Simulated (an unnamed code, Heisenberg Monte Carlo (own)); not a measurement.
# MnS (Alabandite): the spin model worked by hand

Task: from a short table of exchange couplings for MnS (Alabandite), derive the molecular field and what follows from it.

Program: the unnamed code. Level of theory: PBEsol with U = 4 eV on Mn d; plane-wave spin-polarised DFT, collinear, default PAW files, exchange couplings from one run's states. Results are calculated unless marked as measured.

**Measured values to reproduce.**

“Single-Crystal and Powder Neutron Diffraction Study of FeXMn1-XS Solid Solutions” (2011, arxiv:1108.4537) reports for MnS, rock salt, by neutron diffraction (x = 0): ordering temperature (Neel temperature) 150 K.

In doubt: couplings from runs with rigid moments are approximate, which bears on exchange couplings and what follows from them.

## 1. The starting structure

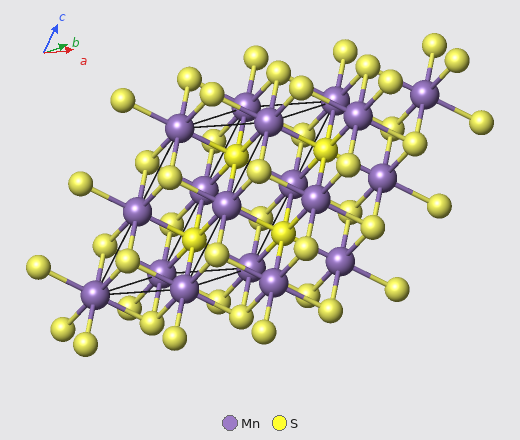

The starting structure, seen from a free direction (manganese light purple, sulfur yellow). 2×1×1 cells are drawn. Some periodic images of atoms are drawn too.

## 2. What the run gave

The input, input.yaml:

```yaml
crystal:
  lattice:
    - [0.0, 2.6118, 2.6118]
    - [2.6118, 0.0, 2.6118]
    - [5.2236, 5.2236, 0.0]
  atoms:
    - { symbol: Mn, position: [0.0, 0.0, 0.0], spin: 4.4 }
    - { symbol: Mn, position: [0.0, 0.0, 0.5], spin: -4.4 }
    - { symbol: S, position: [0.5, 0.5, 0.25] }
    - { symbol: S, position: [0.5, 0.5, 0.75] }
magnetization:
  spin_polarized: true
kpoints:
  mp_grid: { grid: [10, 10, 5] }
  band_path:
    path:
      - [0.0, 0.0, 0.0]
      - [0.0, 0.0, -0.5]
      - [0.3125, 0.625, 0.125]
      - [0.3125, 0.6875, 0.5]
      - [0.5, 0.5, 0.5]
      - [0.0, 0.0, 0.0]
      - [0.34375, 0.6875, 0.6875]
    npoints: 11
hamiltonian:
  xc: pbesol
  hubbard:
    sites: [{ species: Mn, l: d, u_eff: 4.0, starting_ns: occupation_matrices }]
scf:
  occupations: { method: fermi_dirac, width: 0.1 }
  lower_state_search: "off"
output:
  write_bands: true
  eigenstates:
    nscf_kmesh: { grid: [10, 10, 5] }
    top_band: c42
    exchange_couplings: { magnetic: [{ species: Mn }] }
checkpoint:
  read: ground.run
```

Run with:

```sh
> dft run input.yaml --threads 4 --pin off --max-ram 8192MiB --backend cpu --events-out ev --progress --plain --runs-dir out
```

Numbers of over 12 decimals in the logs are rounded to 6 here.

The log of the run:

```text
[...]
k-point 1 ↑: bands = [... 17 lower, 8.0531, 8.0531, 8.9580, 8.9580, 12.4377, 12.5364, 12.5364, 12.8473, ... 6 higher]
  k-point 2 ↑: bands = [... 17 lower, 7.7980, 7.7980, 9.2684, 9.2684, 12.2635, 12.4612, 12.4612, 13.1192, ... 6 higher]
  k-point 57 ↓: bands = [... 17 lower, 5.9728, 6.5470, 7.3838, 8.4197, 12.0750, 12.8784, 12.9813, 13.0036, ... 6 higher]
Occupation matrices written to <dir>
[key lines of the parts left out:]
SCF converged after 11 iterations
Magnetization: 0.0000 μB (21.0000 up, 21.0000 down)
Free energy (F): -9507.397568 eV
Fermi energy:    10.390629 eV
```

Elapsed: 3.9 min, on 4 threads of Arm Neoverse V1, shared host; peak memory 1.4 GiB; 15 min of CPU time.

This run about the antiferromagnetic state, at constrained moments, gave the couplings below. The convention is E = −Σ J_ij e_i·e_j over ordered pairs of unit vectors, so every pair counts twice and J > 0 favours parallel moments. The Mn atoms that carry the moments see the same couplings, so one of them stands for all; s is +1 for neighbours whose moment is parallel in this state and −1 for opposed ones.

| distance (Å) | neighbours z | s | J (meV) |
| --- | --- | --- | --- |
| 3.69 | 6 | +1 | -0.588 |
| 3.69 | 6 | -1 | -0.539 |
| 5.22 | 6 | -1 | -2.35 |
| 6.40 | 6 | +1 | -0.095 |
| 6.40 | 6 | +1 | -0.0889 |
| 6.40 | 12 | -1 | -0.109 |
| 7.39 | 6 | +1 | -0.233 |
| 7.39 | 6 | +1 | -0.249 |
| 8.26 | 12 | +1 | -0.0793 |
| 8.26 | 12 | -1 | -0.0838 |
| 9.05 | 8 | -1 | -0.0228 |

Shells beyond 9.05 Å are left out: from this cut on the running sum stays, over the next shells, within 2.5 % of the sum out to 11.1 Å, so closeness to the program's value is partly built in; the exercise shows the formula.

## 3. The molecular field

In mean field each spin sees h = 2 J₀ m along its own direction, with J₀ = Σ z s J (the 2 comes from counting each pair twice). For classical unit spins m = coth x − 1/x with x = h/k_BT, which is x/3 for small x, so order sets in at k_BT = 2 J₀/3.

| distance (Å) | z × s × J | term (meV) | running J₀ (meV) | 2 J₀/3k_B (K) |
| --- | --- | --- | --- | --- |
| 3.69 | 6 × (+1) × (-0.588) | -3.53 | -3.53 | -27.3 |
| 3.69 | 6 × (-1) × (-0.539) | 3.23 | -0.294 | -2.27 |
| 5.22 | 6 × (-1) × (-2.35) | 14.1 | 13.8 | 107 |
| 6.40 | 6 × (+1) × (-0.095) | -0.570 | 13.2 | 102 |
| 6.40 | 6 × (+1) × (-0.0889) | -0.533 | 12.7 | 98.3 |
| 6.40 | 12 × (-1) × (-0.109) | 1.31 | 14.0 | 108 |
| 7.39 | 6 × (+1) × (-0.233) | -1.40 | 12.6 | 97.6 |
| 7.39 | 6 × (+1) × (-0.249) | -1.49 | 11.1 | 86.0 |
| 8.26 | 12 × (+1) × (-0.0793) | -0.952 | 10.2 | 78.7 |
| 8.26 | 12 × (-1) × (-0.0838) | 1.01 | 11.2 | 86.4 |
| 9.05 | 8 × (-1) × (-0.0228) | 0.182 | 11.4 | 87.8 |

With k_B = 0.08617 meV/K: T = 2 × 11.36 / (3 × 0.08617) = 87.8 K. The program, summing all shells, gives 89.3 K.

## 4. Energies of other orders

The energy of a collinear order is −Σ z s J a spin, with the signs s of that order. Summed by program over every pair out to 11.1 Å, against the free energies of self-consistent runs at a smearing of 0.1 eV (meV a magnetic atom, above «antiferro q=(0,0,1/2) +−»; q in fractions of the reciprocal vectors of the smallest cell):

| typed order | from the couplings | self-consistent | largest moment (μB) |
| --- | --- | --- | --- |
| antiferro q=(0,1/2,1/2) +− | 24.8 | 33.8 | 4.48 |
| ferro + | 39.8 | 50.0 | 4.50 |

## 5. Results

```yaml
j0_from_the_table: 11.4 meV
mean_field_temperature_by_hand: 87.8 K
mean_field_temperature_of_the_program: 89.3 K
```

**Reading.** The table gives J₀ = 11.4 meV and a mean-field temperature of 87.8 K, 1.6 % from the program's value. Summed by distance, the neighbours at 5.22 Å support the order most, with 14.1 meV. The negative terms, 6 of 11, work against the order and lower J₀ by 8.47 meV together. The couplings miss the energies of the other orders by up to 27 %; leaving out the last 1 Å of pairs moves the sums by up to 0.251 meV. Monte Carlo (own code) at these settings puts a heat-capacity peak at 53.3 K, with an order of 0.19 along this pattern at the lowest temperature, so the peak need not be this order's. Mean field leaves out fluctuations and overshoots; the program gave no Tyablikov temperature for this state. Possible causes of the miss against experiment: the U used is a customary value (see the range over U); the sums over empty bands are not converged; classical spins order lower than quantum ones.

What this leaves open: The temperatures are classical; the common factor (S+1)/S = 1.4 would raise each of them, so which level comes nearest to experiment can rest on a cancellation. Couplings at another state differ pair by pair by 21 % of their summed size (both at rigid moments); this tests the other formula, not the couplings tabled. In sibling runs with other settings (the Hubbard U, the kind of rotation, the functional and Hund's J; 1 of 7 at rigid moments) the mean-field temperature, where this order stays the lowest by its couplings, runs from 36.0 to 133 K; it is not, or not firmly, in 5 (U = 0, rigid moments, LDA with U = 4 eV on Mn d and U = 2.4 eV on Mn d, among others). This exercise is set only for crystals whose listed pairs give the program's mean-field value within 4 %, so that agreement is no test of the method. Temperatures are for classical spins of fixed length. The cell is a database entry; whether it is the phase that this substance takes at low temperature was not checked, so the results belong to this structure alone. The program's own search for lower states was off in the run that this rests on.

Computed beside measured:

| quantity | measured | mean field, by hand |
| --- | --- | --- |
| ordering temperature (K) | 150 | 88 (-41.4 %) |

Measured values from arxiv:1108.4537 (2011).

Verdict: The ordering temperature is off by -41.4 %. Mean-field temperatures run high for given couplings and spin length. No cell relaxation is part of this session. Limits of convergence are named above.

[Logs and program files are shortened in this print: banners, set-up blocks, solver, clock and traceback lines can be left out without a mark of their own.]

[Logs are printed without paths, hosts, clocks, repeated set-up lines and the standing remarks that a program may print on its own settings, such as how far it seeks lower states.]

[Hosts, paths, dates, database ids (printed as entryN), source tags and the programs' standing remarks are cut or masked in the printed files.]

[Where a cell is said to come from a database of computed structures, the database is the Materials Project.]
